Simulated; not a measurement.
# As_O in GaBO3 (R-3c), charge 0, part 2 of 2

One charge state (0) of a substitutional impurity in GaBO3 (R-3c), run in a cell of 80 host atoms with 1 O taken out and 1 As put in.

Plane-wave PAW DFT, PBEsol; relaxation and single points of a defect supercell.

So far: The structure; Relaxation, PBEsol.

## 2. Relaxation, PBEsol (continued)

Level of this step: plane-wave PAW DFT, PBEsol; relaxation of all atoms of a defect supercell.

The steps of the relaxation:

```tsv
step	energy less that of the first step (eV)	largest force component (eV/Å)
1	0.0000	30.7271
2	-10.8601	12.3253
3	-14.5962	2.3319
4	-14.6981	1.5376
5	-14.6972	0.5303
6	-14.7802	0.4724
7	-14.7890	0.0119
8	-14.7890	0.0120
```

Relaxation step 5 was tried and not accepted.

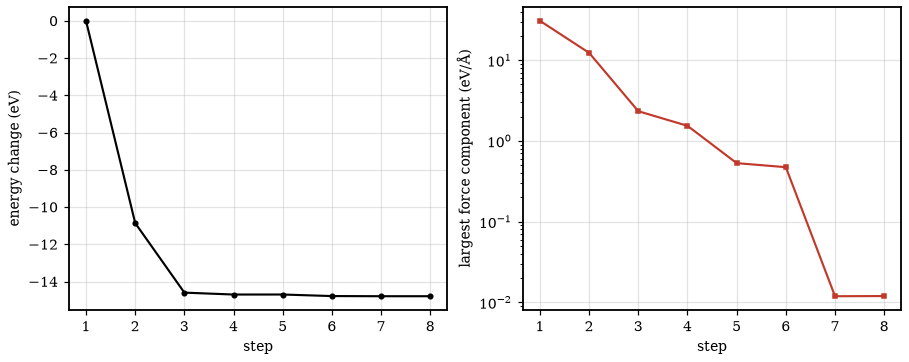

Energy and largest force along the relaxation.

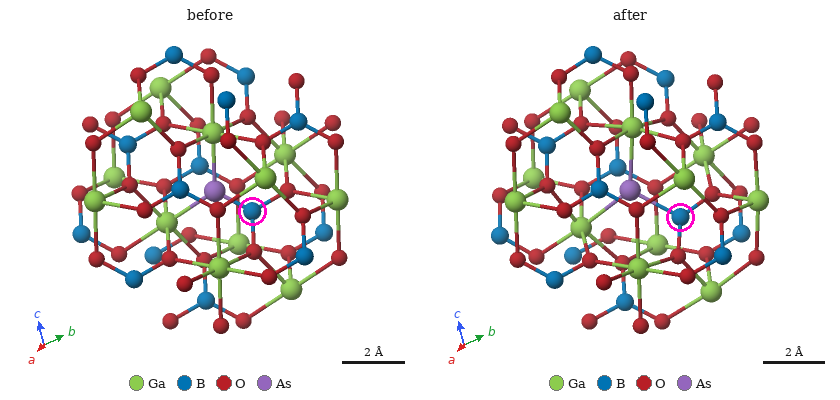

Before and after: the atoms that start within 5 Å of the centre. B63, which moves most, is ringed if it is among them.

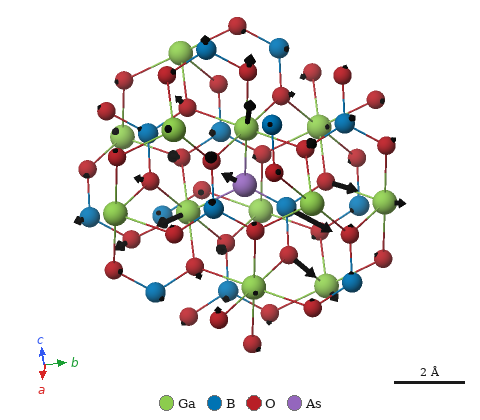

Displacements in the relaxation from the typed sites near the centre, exaggerated, the mean shift taken out; the longest in the cell stands for 0.36 Å.

The atoms that moved most (Å, from the sites as typed, ahead of the random displacement, the mean shift of all atoms taken out):

```tsv
atom	dx	dy	dz	length
B63	-0.178	0.309	0.000	0.356
Ga41	0.169	-0.015	-0.241	0.294
Ga72	-0.074	-0.157	0.236	0.293
O77	-0.067	0.213	0.025	0.225
O25	-0.150	0.164	-0.029	0.224
O59	0.018	-0.044	0.161	0.168
O50	0.028	-0.039	-0.160	0.167
As46	0.073	-0.117	0.005	0.138
```

The largest force component ends at 0.0120 eV/Å, within the tolerance of 0.02 eV/Å. The energy fell by 14.79 eV, counted from the randomly displaced start.

Neighbours of As46 at the end:

```tsv
atom	distance (Å)
B63	1.874
Ga72	2.218
Ga41	2.218
O77	2.725
O25	2.728
O47	2.736
O15	2.740
O68	2.769
O28	2.777
O45	2.804
O27	2.812
```

## 3. Levels and charges at this geometry

This run also reports how far each state near the gap is spread, and the spin density at the nuclei.

q0_M1.point/input.yaml reads:

```yaml
crystal:
  checkpoint: "../q0_M1.relax.run"
  host: checkpoint
basis:
  ecutwfc: 420
  xc_grid: 2
hamiltonian:
  xc: pbesol
kpoints:
  mp_grid: { grid: [1, 1, 1], shift: [0.25, 0.25, 0.25] }
magnetization:
  spin_polarized: true
  initial_magnetization: 1
  spin_locking: { lock_magnetization: hard }
scf:
  occupations: { method: fixed }
  max_iter: 100
output:
  forces: true
  eigenvalues: true
  charged_corrections:
    epsilon: [3.9, 3.9, 3.48]
    static_epsilon: [10.39, 10.39, 11.08]
    defect_position: [0.625, 0.474446, 0.275554]
  eigenstates: { localisation: true }
  populations: true
  efg: {}
  band_densities: [{ bands: [v1, v1] }, { bands: [c1, c1] }]
  write_density: true
  write_potential: true
  volumetric_format: npy
checkpoint:
  read: "../q0_M1.relax.run"
  write: "../q0_M1.point.run"
  compress: false
  write_wavefunctions: false
  write_every: 100000
```

Launch:

```bash
$ dft run input.yaml --threads 4 --pin off --max-ram 6594MiB --backend cpu --events-out ev --progress --plain --runs-dir out
```

Numbers of over 12 decimals in the logs are rounded to 6 here.

What it wrote:

```text
[...]
crystal.checkpoint: the structure is that of <dir>, a `relax` run, at its step 8: its result, under pbesol at a charge of 0 e; 80 atoms read, 0 with a starting moment; crystal.structure_sha256 for this input is
[...]
Crystal: 80 atoms, lattice volume = 688.139 Å³
Basis set: ecut = 420 eV, 13447 PW (Γ), exchange–correlation on 150×150×150 points (8 copies of the dense FFT grid, shifted against one another)
Bands: 357, of which v1, the nominal top of the filled ones, is band 277 counted from 1 (276 counted from 0)
Symmetry: 1 space group operations
[...]
k-points: 1
[...]
Starting moments: Σ|m| = 1 μB on 80 of 80 sites; this step starts from the density that it was given
[...]
SCF iter   1: F=—  HF=-93552.546268 eV  |F-HF|=—  |Δ(HF+E_count)|=         —  Δρ=4.20e-7 (↑4.18e-7 ↓4.20e-7)  dr2=3.59e-9  dr2_m=5.88e-12  M=1.000 μB ∫|m|=1.096 μB  β_m=0.30  ethr=2.06e-12  ⟨swp⟩=4.0  Hψ=1728  notcnv=0
[...]
SCF iter   2: F=-93552.546268 eV  HF=-93552.546268 eV  |F-HF|=4.66e-10  |Δ(HF+E_count)|=  4.37e-10  Δρ=2.88e-7 (↑2.86e-7 ↓2.88e-7)  dr2=1.90e-9  dr2_m=3.49e-12  M=1.000 μB ∫|m|=1.096 μB  ethr=1.00e-12  ⟨swp⟩=5.5  Hψ=2935  notcnv=0
SCF 1 converged in 2 iterations: F = -93552.546268 eV  dr2 = 1.90e-9
[...]
SCF converged after 2 iterations
Magnetization: 1.0000 μB (277.0000 up, 276.0000 down)
Absolute magnetization: 1.0912 μB (∫|ρ↑−ρ↓|, with the PAW one-centre terms)
[...]
Per-site moments (μB) at R_I (Å): [(1.5289552889266436e-5, 0.811962), (0.000125318, 0.801367), (0.00124716, 0.565126), [... 77 left out ...]
Free energy (F): -93552.546268 eV
[...]
Internal energy: -93552.546268 eV  (E = F + TS)
E sigma→0 (E₀):  -93552.546268 eV
Fermi energy:    10.509606 (↑ 10.509606, ↓ 9.337021) eV
[...]
--- Forces (eV/Å), atoms counted from 1 ---
  atom   1  Ga     0.00167267     0.00106819    -0.00137297
  atom   2  Ga     0.00049328    -0.00088486    -0.00157206
  [... 22 atoms left out ...]
  atom  25  O     -0.00023926    -0.00213203     0.00669070
  [... 1 atom left out ...]
  atom  27  O     -0.00333324     0.00159152    -0.00344135
  atom  28  O      0.00139257    -0.00143192    -0.00156110
  [... 12 atoms left out ...]
  atom  41  Ga     0.00159945     0.00064664     0.00744739
  [... 3 atoms left out ...]
  atom  45  O     -0.00225349     0.00161291     0.00021342
  atom  46  As     0.00294740    -0.01195797    -0.00455977
  [... 16 atoms left out ...]
  atom  63  B      0.00090621    -0.00120852    -0.00038106
  [... 4 atoms left out ...]
  atom  68  O      0.00082108    -0.00068141    -0.00205165
  [... 3 atoms left out ...]
  atom  72  Ga     0.00503994     0.00449874    -0.00018163
  [... 4 atoms left out ...]
  atom  77  O      0.00545669     0.00040022     0.00076263
  [... 3 atoms left out ...]
  max |Σ_I F_I| component: 4.16e-5 eV/Å
--- PAW observables at the nuclei: V_zz in 10²¹ V/m², potentials from the cell's mean, atoms counted from 1 ---
  [... 48 lines on atoms farther from the defect left out ...]
  atom  25  O  V_zz =    -8.948397   η = 0.2073   by run symmetry: allowed
            electrostatic potential = -624.109255 V   contact ρ = 2141.748027 e/Å³   contact ρ_s (e/Å³): all electrons +0.046044, valence +0.069115
  [... 2 lines on atoms farther from the defect left out ...]
  atom  27  O  V_zz =    -8.889631   η = 0.4241   by run symmetry: allowed
[...]
atom  28  O  V_zz =    -8.281774   η = 0.1790   by run symmetry: allowed
[...]
atom  41  Ga V_zz =   -14.059635   η = 0.0957   by run symmetry: allowed
[...]
atom  45  O  V_zz =    -8.874346   η = 0.4341   by run symmetry: allowed
[...]
atom  46  As V_zz =   +28.229496   η = 0.1562   by run symmetry: allowed
[...]
atom  63  B  V_zz =    +3.026592   η = 0.0499   by run symmetry: allowed
[...]
atom  68  O  V_zz =    -8.271940   η = 0.1799   by run symmetry: allowed
[...]
atom  72  Ga V_zz =   -14.063676   η = 0.0997   by run symmetry: allowed
[...]
atom  77  O  V_zz =    -8.917415   η = 0.2067   by run symmetry: allowed
[...]
--- Band table (eV) ---
[...]
--- Löwdin populations: 80 sites ---
  site symbol       q [e]    m [muB]
     0     Ga     11.9622     0.0003
     1     Ga     11.9600     0.0003
  [... 22 atoms left out ...]
    24      O      6.4662     0.0133
  [... 1 atom left out ...]
    26      O      6.5009     0.0286
    27      O      6.4862     0.0579
  [... 12 atoms left out ...]
    40     Ga     12.1474    -0.0065
  [... 3 atoms left out ...]
    44      O      6.5012     0.0289
    45     As     14.6957     0.7172
  [... 16 atoms left out ...]
    62      B      2.6952     0.0214
  [... 4 atoms left out ...]
    67      O      6.4861     0.0598
  [... 3 atoms left out ...]
    71     Ga     12.1474    -0.0062
  [... 4 atoms left out ...]
    76      O      6.4661     0.0132
  [... 3 atoms left out ...]
  spilling = 0.004470 (of n_electrons = 553.000000)
--- Band densities, each state counted as filled ---
  window                                       electrons  max residual (eV)  cut levels
  bands: [v1, v1]                    1.000000 + 1.000000             9.2e-6           0
  bands: [c1, c1]                    1.000000 + 1.000000             6.7e-5           0
```

Run time: 37 s. Hardware: 4 threads of Arm Neoverse V2, shared host; peak memory 2.7 GiB.

From eigenstates.tsv, first k-point; energies on the run's zero. The participation number counts the atoms that a state is spread over, of 80; bands count from 0.

```tsv
spin	band	energy (eV)	occupation	participation	largest share on	share
down	270	7.813	1.00	30.7	O40	0.06
down	271	7.833	1.00	26.3	O59	0.07
down	272	7.914	1.00	14.0	O27	0.16
down	273	7.978	1.00	10.5	O76	0.25
down	274	9.175	1.00	8.7	As46	0.29
down	275	9.337	1.00	8.7	As46	0.23
down	276	11.351	0.00	4.0	As46	0.48
down	277	12.309	0.00	63.9	Ga22	0.04
down	278	12.672	0.00	60.9	B63	0.04
down	279	13.606	0.00	35.9	B63	0.11
down	280	13.667	0.00	54.2	Ga72	0.04
up	271	7.825	1.00	26.7	O59	0.08
up	272	7.891	1.00	15.2	O27	0.15
up	273	7.958	1.00	10.5	O76	0.25
up	274	9.047	1.00	8.8	As46	0.29
up	275	9.212	1.00	8.9	As46	0.23
up	276	10.510	1.00	3.7	As46	0.50
up	277	12.290	0.00	63.9	Ga22	0.04
up	278	12.646	0.00	60.1	B63	0.04
up	279	13.536	0.00	27.0	B63	0.15
up	280	13.608	0.00	51.1	Ga72	0.05
up	281	13.714	0.00	33.6	Ga22	0.09
```

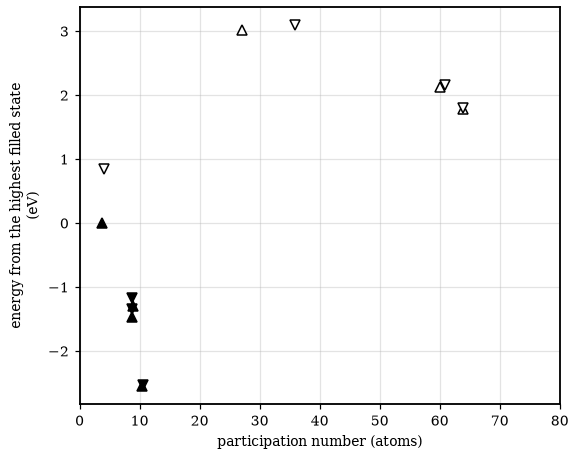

States next to the filling edge at the first k-point: energy against spread. Filled marks are occupied, open marks empty; triangles up and down are the spins.

Under PBEsol at one point at (¼, ¼, ¼), the highest filled state is spin up, spread over 4 of 80 atoms, and the lowest empty one, 0.84 eV above it, is spin down, spread over 4 of 80 atoms.

Valence electrons by atom (Löwdin), nearest atoms first, with the excess over far atoms of the same element, which can also hold differences between inequivalent host sites (the log counts sites from 0):

```tsv
atom	distance from the centre (Å)	electrons	excess
As46	0.15	14.696	-
B63	1.73	2.695	0.281
Ga41	2.27	12.147	0.184
Ga72	2.29	12.147	0.184
O77	2.59	6.466	-0.024
O25	2.60	6.466	-0.024
O68	2.75	6.486	-0.004
O28	2.75	6.486	-0.004
```

The largest moments in the atoms' spheres: As46 0.16, O68 0.04, O28 0.04, O45 0.02, O27 0.02, O15 0.01 μB.

Isotropic hyperfine couplings from the contact spin densities (Fermi contact term with core polarisation, no dipolar part), the largest:

```tsv
atom	isotope	distance from the centre (Å)	contact spin density (e/Å³)	A (MHz)
Ga41	69Ga	2.27	-0.716	-114.2
Ga72	69Ga	2.29	-0.691	-110.1
As46	75As	0.15	0.822	93.6
O68	17O	2.75	0.407	-36.5
O28	17O	2.75	0.398	-35.7
O45	17O	2.81	0.384	-34.5
O27	17O	2.82	0.382	-34.3
Ga51	69Ga	4.84	0.131	20.9
Ga52	69Ga	4.84	0.131	20.9
Ga11	69Ga	4.32	0.115	18.4
```

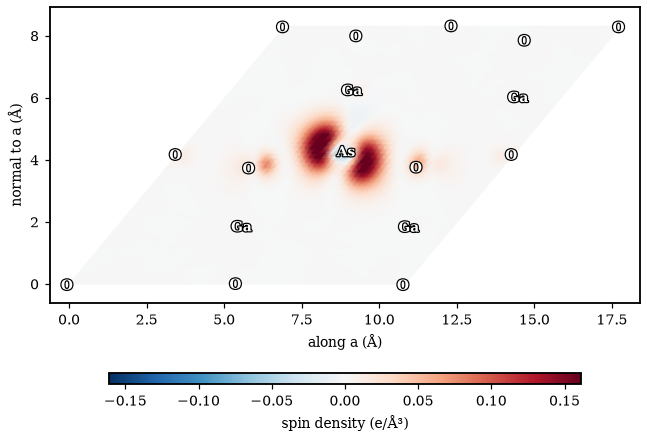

Spin density in the ac plane at fractional y = 0.474, through the centre, with atoms of O and Ga and As within 0.45 Å of it.

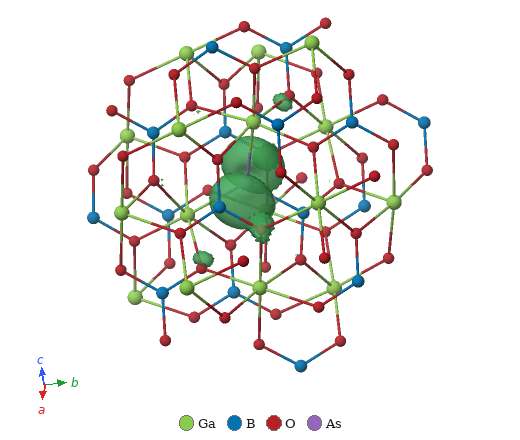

Surfaces of spin density = ±0.048 e/Å³, which hold about 50 % of the integral of its size. The two colours are the two signs. Atoms within 5.5 Å of the centre are drawn.

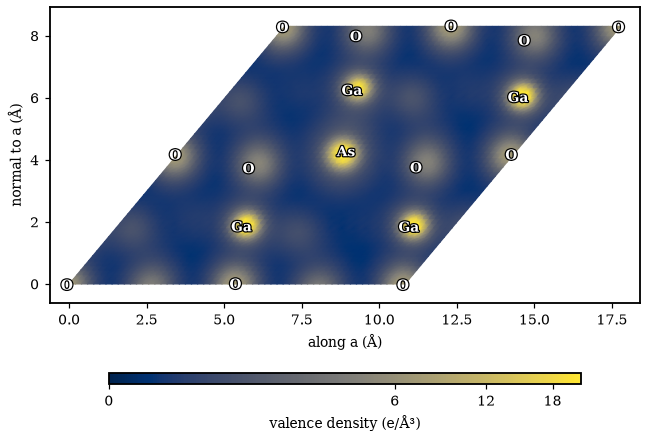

Valence density in the ac plane at fractional y = 0.474, through the centre, with atoms of O and Ga and As within 0.45 Å of it. It is the smooth field of the valence electrons, not physical close to the nuclei. The colour scale is stretched toward low values.

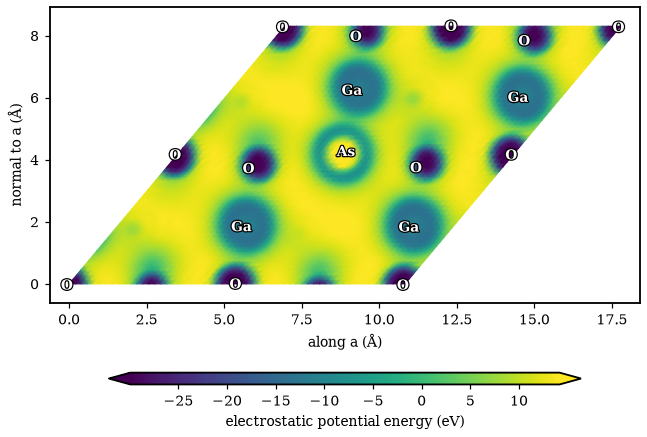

Electrostatic potential energy in the ac plane at fractional y = 0.474, through the centre, with atoms of O and Ga and As within 0.45 Å of it. With pseudopotentials it is smooth inside the atoms' cores, unlike the true potential.

From the caveats of place-levels on the PBEsol run of this state at one point at (¼, ¼, ¼), each cut to its opening words:

- charge 0 (1 μB): flagged: stability check not made

## 4. Summary of results

| Quantity | Value |
| --- | --- |
| charge | 0 |
| total moment | 1.00 μB, locked in the input |
| energy gained in the first finished relaxation of this state as set up | 14.79 eV, from the randomly displaced start |
| largest displacement from the ideal sites | 0.36 Å |
| neighbours of As46 | B 1.87, Ga 2.22, Ga 2.22, O 2.72, O 2.73, O 2.74, O 2.74, O 2.77, O 2.78 Å |
| move of As46 off its site | 0.14 Å |
| highest filled state at the first k-point | spin up, spread over 4 of 80 atoms |
| lowest empty state at the first k-point | 0.84 eV above it, spin down, spread over 4 of 80 atoms |
| largest contact hyperfine coupling | -114 MHz (69Ga, Ga41) |

In words: At charge 0 the cell relaxes by 14.79 eV from its start (a figure that depends in part on that start) in its first finished relaxation; after the last one (PBEsol) atoms stand up to 0.36 Å from the ideal sites; at the first k-point the highest filled state is spread over 4 of 80 atoms and the lowest empty one lies 0.84 eV above it. place-levels (PBEsol) holds charge 0 at 1 μB, and puts (0/−1) at 2.97 eV above the valence top, with a gap of 4.16 eV. The energy fell by 14.789 eV from the randomly displaced start; against the sites as typed, B63 ends farthest off, by 0.36 Å, once the mean shift is taken out. Keep in mind: one k-point off the zone centre stands for the whole zone; PBEsol makes the gap too small and tends to spread out bound carriers.

[Logs are printed without paths, hosts, clocks, repeated set-up lines and the standing remarks that a program may print on its own settings, such as how far it seeks lower states.]

[Hosts, paths, dates, database ids (printed as entryN), source tags and the programs' standing remarks are cut or masked in the printed files.]

[A defect's name tells the site on which it was built; relaxed atoms can leave that site.]

[For some hosts the program warned that the k-mesh of the response run may be too coarse for force constants and the static dielectric constant; such warnings are not shown here.]
